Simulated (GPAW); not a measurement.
# The P K edge of SnP, by direction of the field

SnP, tetragonal, space group I4mm (No. 107), with a = 3.831 Å and c = 5.963 Å. The absorbing P atom has five Sn at 2.55 to 2.74 Å as nearest neighbours. GPAW gave the spectrum, with LDA and dipole transitions into the empty bands. One of the 12 atoms of the repeated cell carries a core hole, and the excited electron sits in the lowest empty state. Each line is drawn as a Gaussian of 0.9 eV full width that widens to 3.5 eV at 25 eV.

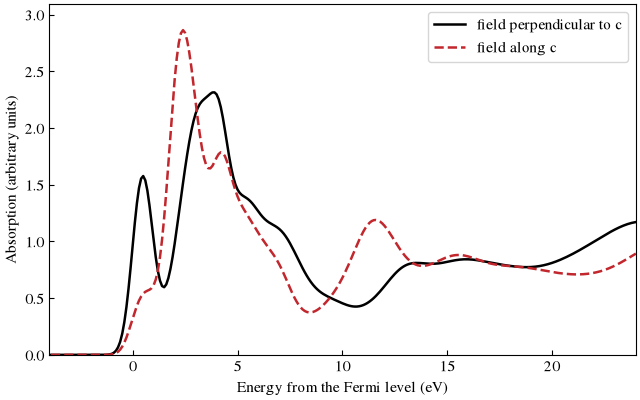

The highest maximum belongs to the field along c, at 2.4 eV; the curve for the field perpendicular to c peaks at 3.9 eV with 81 % of that height. The 1s level is round, so the dependence on direction comes from the empty p states alone. With holes 6.8 Å apart the shape may not be converged with the size of the cell.

Unless a measurement is named, the values are calculated.

Measured cost of the runs behind these results (GPAW, LDA, SnP, cutoff 430 eV), all on 4 MPI ranks of Arm Neoverse V2, shared host:

| run | atoms | k-mesh | spectrum's k-mesh | empty bands | core hole | wall time |
| --- | --- | --- | --- | --- | --- | --- |
| SCF | 2 | 9×9×9 | – | – | – | 5 s |
| core-level spectrum | 12 | 5×5×4 | 6×6×5 | 159 | XCH | 10 min |
